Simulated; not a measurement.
# Where the states of MgCu₂SiS₄ lie

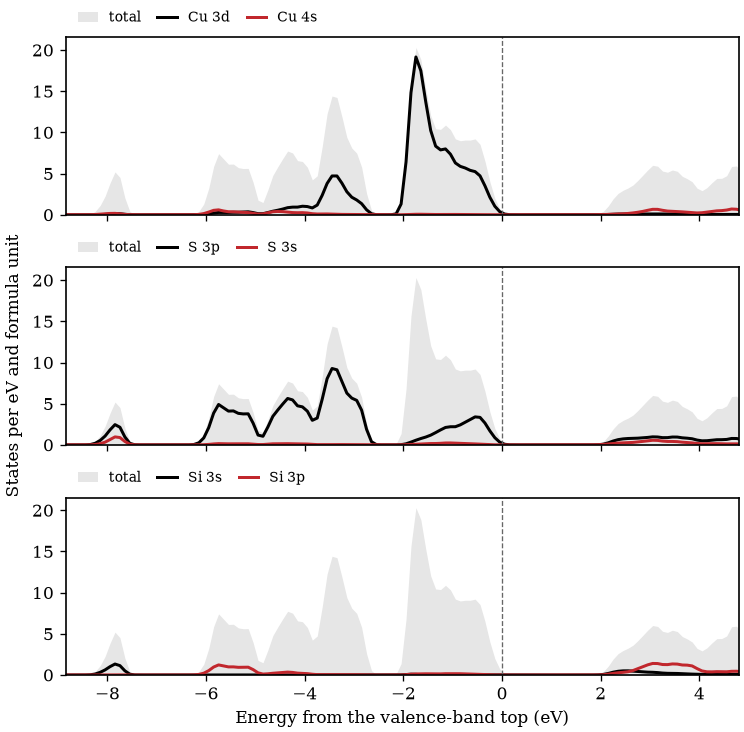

MgCu₂SiS₄ in the orthorhombic space group Pmn2₁; a = 7.563 Å, b = 6.448 Å and c = 6.179 Å. Computed with LDA (a plane-wave cutoff of 420 eV and 4 × 4 × 4 k-points); the density of states was taken on 6 × 6 × 6 k-points. The curves are smoothed (Gaussian, σ = 0.1 eV). Zero is the top of the valence band. Much of the empty weight without a curve is what the projection leaves unassigned; the run counts them as Cu 4p and Mg 3p, though other empty shells have a part in them.

At the top of the valence band, within 1 eV of its edge, the states are a mix of Cu 3d (59 %) and S 3p (34 %). The gap is 1.6 eV wide. The filled states in the plot form three groups, at least 0.8 eV from each other: 20 electrons per formula unit between −1.9 and 0.0 eV (Cu 3d leads), 22 electrons per formula unit between −6.1 and −2.7 eV (S 3p leads) and 2 electrons per formula unit between −8.2 and −7.7 eV (S 3p leads).

LDA as a rule gives too small a gap.

Cost of the run (SCF, states at listed k-points, bands and DOS, LDA, MgCu2SiS4, 16 atoms, k-mesh 4×4×4, cutoff 420 eV, dense mesh 6×6×6): 97 s of wall time on 4 threads of Intel Xeon Platinum 8488C (Sapphire Rapids), shared host.
